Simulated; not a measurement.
**CrBr2: checking a spin model with pencil and paper**

The couplings of CrBr2 come from one DFT run. What ordering temperature do they give in mean field, and can the program's values be reproduced by hand?

Method: PBE with U = 3.5 eV on Cr d; plane-wave spin-polarised DFT, collinear, PAW, exchange couplings from one run's states; PAW set soft_1.

## (1) The structure

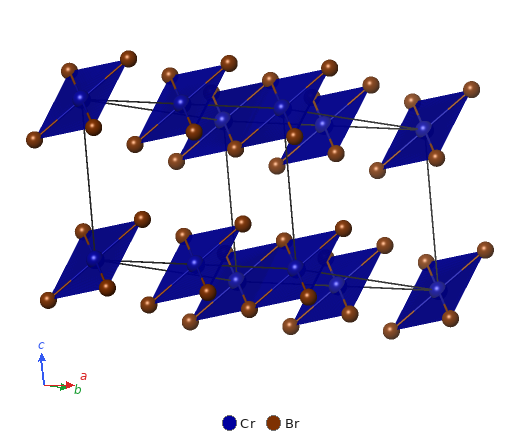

Start, viewed from a free direction; chromium blue, bromine brown. Some periodic images of atoms are drawn too.

## (2) What the run gave

input.yaml reads:

```yaml
crystal:
  lattice:
    - [7.489338, -3.66211, 0.0]
    - [7.489338, 0.0, 0.0]
    - [-0.726847, 0.0, 6.465946]
  atoms:
    - { symbol: Cr, position: [0.0, 0.0, 0.0], spin: 3.6 }
    - { symbol: Cr, position: [0.5, 0.0, 0.0], spin: -3.6 }
    - { symbol: Br, position: [0.0, 0.645774, 0.233228] }
    - { symbol: Br, position: [0.5, 0.645774, 0.233228] }
    - { symbol: Br, position: [0.0, 0.354226, 0.766772] }
    - { symbol: Br, position: [0.5, 0.354226, 0.766772] }
magnetization:
  spin_polarized: true
kpoints:
  mp_grid: { grid: [4, 8, 4] }
  band_path:
    path:
      - [0.0, 0.0, 0.0]
      - [0.5, 0.0, 0.0]
      - [1.0, 0.5, 0.0]
      - [0.5, 0.5, 0.0]
      - [0.0, 0.0, 0.0]
      - [0.5, 0.5, -0.5]
      - [1.0, 0.5, -0.5]
    npoints: 11
hamiltonian:
  xc: pbe
  hubbard:
    sites: [{ species: Cr, l: d, u_eff: 3.5, starting_ns: occupation_matrices }]
    projectors: ortho-atomic
  pseudopotentials: { kind: paw, paw: { folder: soft_1 } }
scf:
  occupations: { method: fermi_dirac, width: 0.05 }
  lower_state_search: "off"
output:
  write_bands: true
  eigenstates:
    nscf_kmesh: { grid: [5, 10, 6] }
    top_band: c56
    exchange_couplings: { magnetic: [{ species: Cr }] }
checkpoint:
  read: ground.run
```

Run with:

```sh
dft run input.yaml --threads 4 --pin off --max-ram 8192MiB --backend cpu --events-out ev --progress --plain --runs-dir out
```

Numbers of over 12 decimals in the logs are rounded to 6 here.

Output:

```text
[...]
k-point 0 ↑: bands = [... 24 lower, 2.3655, 2.4481, 2.7479, 3.1912, 5.8289, 7.2361, 7.4969, 8.0057, ... 6 higher]
  k-point 1 ↑: bands = [... 24 lower, 2.3175, 2.3460, 2.8188, 3.2111, 5.8199, 7.4711, 7.7034, 7.9972, ... 6 higher]
  k-point 2 ↑: bands = [... 24 lower, 2.2861, 2.3145, 2.8686, 3.2208, 5.8095, 7.4662, 7.9919, 8.0906, ... 6 higher]
  k-point 67 ↓: bands = [... 24 lower, 2.1323, 2.2093, 2.7086, 3.1317, 5.8121, 7.4567, 7.9823, 8.4161, ... 6 higher]
Occupation matrices written to <dir>
[key lines of the parts left out:]
SCF converged after 16 iterations
Magnetization: 0.0000 μB (28.0000 up, 28.0000 down)
Free energy (F): -17889.992848 eV
Fermi energy:    4.322632 eV
```

It took 40 min on 4 threads of Arm Neoverse N1, shared host; peak memory 3.5 GiB; 2.6 h of CPU time.

This run about the antiferromagnetic state, at constrained moments, gave the couplings below. The convention is E = −Σ J_ij e_i·e_j over ordered pairs of unit vectors, so every pair counts twice and J > 0 favours parallel moments. The Cr atoms that carry the moments see the same couplings, so one of them stands for all; s is +1 for neighbours whose moment is parallel in this state and −1 for opposed ones.

```csv
distance (Å),neighbours z,s,J (meV)
3.66,2,+1,0.462
4.17,4,-1,-0.844
6.51,2,+1,0.00022
6.65,4,-1,-0.00532
7.32,2,+1,-0.34
7.37,4,-1,0.0173
7.47,4,+1,0.00692
7.49,2,+1,-0.00952
8.07,4,-1,-0.00215
8.34,4,+1,0.0346
```

Shells beyond 8.34 Å are left out: from this cut on the running sum stays, over the next shells, within 2.5 % of the sum out to 11.6 Å, so closeness to the program's value is partly built in; the exercise shows the formula.

## (3) Mean-field temperature

In mean field each spin sees h = 2 J₀ m along its own direction, with J₀ = Σ z s J (the 2 comes from counting each pair twice). For classical unit spins m = coth x − 1/x with x = h/k_BT, which is x/3 for small x, so order sets in at k_BT = 2 J₀/3.

| distance (Å) | z × s × J | term (meV) | running J₀ (meV) | 2 J₀/3k_B (K) |
| --- | --- | --- | --- | --- |
| 3.66 | 2 × (+1) × (0.462) | 0.924 | 0.924 | 7.15 |
| 4.17 | 4 × (-1) × (-0.844) | 3.38 | 4.3 | 33.3 |
| 6.51 | 2 × (+1) × (0.00022) | 4.4e-4 | 4.30 | 33.3 |
| 6.65 | 4 × (-1) × (-0.00532) | 0.0213 | 4.32 | 33.4 |
| 7.32 | 2 × (+1) × (-0.34) | -0.68 | 3.64 | 28.2 |
| 7.37 | 4 × (-1) × (0.0173) | -0.0692 | 3.57 | 27.6 |
| 7.47 | 4 × (+1) × (0.00692) | 0.0277 | 3.60 | 27.9 |
| 7.49 | 2 × (+1) × (-0.00952) | -0.0190 | 3.58 | 27.7 |
| 8.07 | 4 × (-1) × (-0.00215) | 0.0086 | 3.59 | 27.8 |
| 8.34 | 4 × (+1) × (0.0346) | 0.138 | 3.73 | 28.8 |

With k_B = 0.08617 meV/K: T = 2 × 3.728 / (3 × 0.08617) = 28.8 K. The program, summing all shells, gives 29.2 K.

## (4) A check against total energies

The energy of a collinear order is −Σ z s J a spin, with the signs s of that order. Summed by program over every pair out to 11.6 Å, against the free energies of self-consistent runs at a smearing of 0.05 eV (meV a magnetic atom, above «antiferro q=(1/2,1/2,0) +−»; q in fractions of the reciprocal vectors of the smallest cell):

| typed order | from the couplings | self-consistent | largest moment (μB) |
| --- | --- | --- | --- |
| antiferro q=(0,1/2,0) +− | 5.21 | 3.63 | 3.58 |
| ferro + | 6.81 | 5.55 | 3.59 |

## (5) Outcome

| Property | Result |
| --- | --- |
| J₀ from the table | 3.73 meV |
| mean-field temperature by hand | 28.8 K |
| mean-field temperature of the program | 29.2 K |

In words: The table gives J₀ = 3.73 meV and a mean-field temperature of 28.8 K, 1.1 % from the program's value. Summed by distance, the neighbours at 4.17 Å support the order most, with 3.38 meV. The negative terms, 3 of 10, work against the order and lower J₀ by 0.768 meV together. The couplings miss the energies of the other orders by up to 44 %; leaving out the last 1 Å of pairs moves the sums by up to 0.0466 meV. Mean field leaves out fluctuations and overshoots; the program gave no Tyablikov temperature for this state. The measured 17 K (Neel temperature; “Helimagnetism in CrBr2 and CrIBr” (2024, arxiv:2406.02538)) is not set against the computed temperatures: the state computed is of another kind than the measured one, or its couplings lead away from it.

What this leaves open: This exercise is set only for crystals whose listed pairs give the program's mean-field value within 4 %, so that agreement is no test of the method. Temperatures are for classical spins of fixed length. Leaving out the upper third of the empty bands moves the rigid couplings of this run by 18 % of the largest, so the sums are far from converged. The cell is a computed entry of a database, at its computed volume; whether it is the phase that this substance takes at low temperature was not checked, so the results belong to this structure alone. Left out of this account: 1 Monte Carlo run that failed a check (kept pairs that miss the full mean field or do not join the spins in all directions, a cold end out of equilibrium, or a doubtful anisotropy). The program's own search for lower states was off in the run that this rests on.

[Logs and program files are shortened in this print: banners, set-up blocks, solver, clock and traceback lines can be left out without a mark of their own.]

[Logs are printed without paths, hosts, clocks, repeated set-up lines and the standing remarks that a program may print on its own settings, such as how far it seeks lower states.]

[Hosts, paths, dates, database ids (printed as entryN), source tags and the programs' standing remarks are cut or masked in the printed files.]

[Where a cell is said to come from a database of computed structures, the database is the Materials Project.]
